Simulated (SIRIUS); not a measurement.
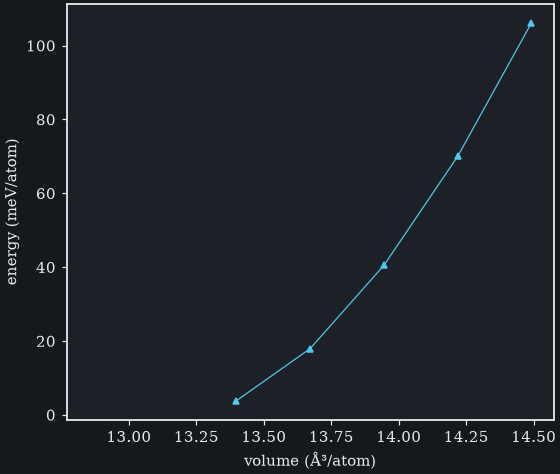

The figure shows the energy against volume for Rh, space group Fm-3m (No. 225).

Starting cell:
```xyz
1
Lattice="0.0000 1.8979 1.8979 1.8979 0.0000 1.8979 1.8979 1.8979 0.0000" Properties=species:S:1:pos:R:3 pbc="T T T"
Rh    0.0000    0.0000    0.0000
```

Calculation (SIRIUS 7.12.0): all-electron LAPW DFT, no spin polarisation; energies at scaled volumes of the given cell, shape and fractions fixed, counted from the fit's minimum, third-order Birch-Murnaghan fit. Level: OPBE.

k mesh 12×12×12; occupations Gaussian; smearing width 0.02 eV; potentials all electron FP LAPW; program settings basis apw+lo lean, gk cutoff 3.61 1/bohr, pw cutoff 20 1/bohr.

The points at volume 12.85 Å³/atom and 13.12 Å³/atom are left out of the plot. What values does the calculation give there?

| volume (Å³/atom) | energy (meV/atom) |
| --- | --- |
| 12.85 | 7 |
| 13.12 | 0 |

Timing: the OPBE equation of state behind this took 2.5 min on one thread of Arm Neoverse V2. The host was shared, so the time is rough.
